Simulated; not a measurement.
# Relaxation around Sr on the Mg site in MgF₂

Sr on the Mg site in MgF₂, a crystal with space group P4₂/mnm: charge state −1, in a supercell of 72 atoms whose total spin moment was set to 1 μB. The atoms were relaxed with PBEsol.

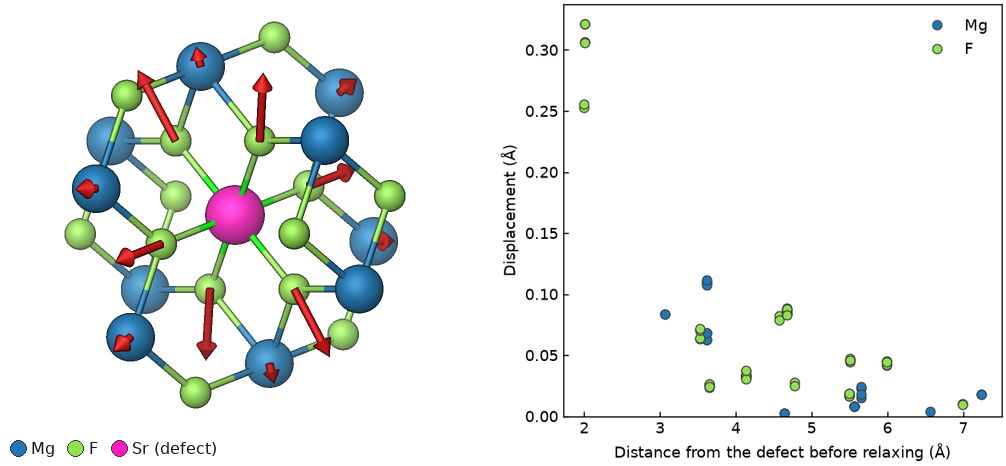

Left: the surroundings of the defect before relaxing, with arrows 5 times as long as the displacements. Right: how far each other atom moves.

The nearest neighbours of the Sr atom are six F. Their distance from it grows from 2.00 to 2.28 Å on average. They don't all do so alike: afterwards they lie between 2.25 and 2.31 Å away. The largest displacement of another atom is 0.32 Å; beyond 4.6 Å, half the shortest distance between a defect and its periodic image, no atom moves by more than 0.09 Å.

The run (relaxation of atoms, PBEsol, spin-polarised, SrMg23F48, 72 atoms, charge -1, k-mesh 1×1×1, cutoff 420 eV) took 2.4 min on 4 threads of Arm Neoverse V1, shared host.
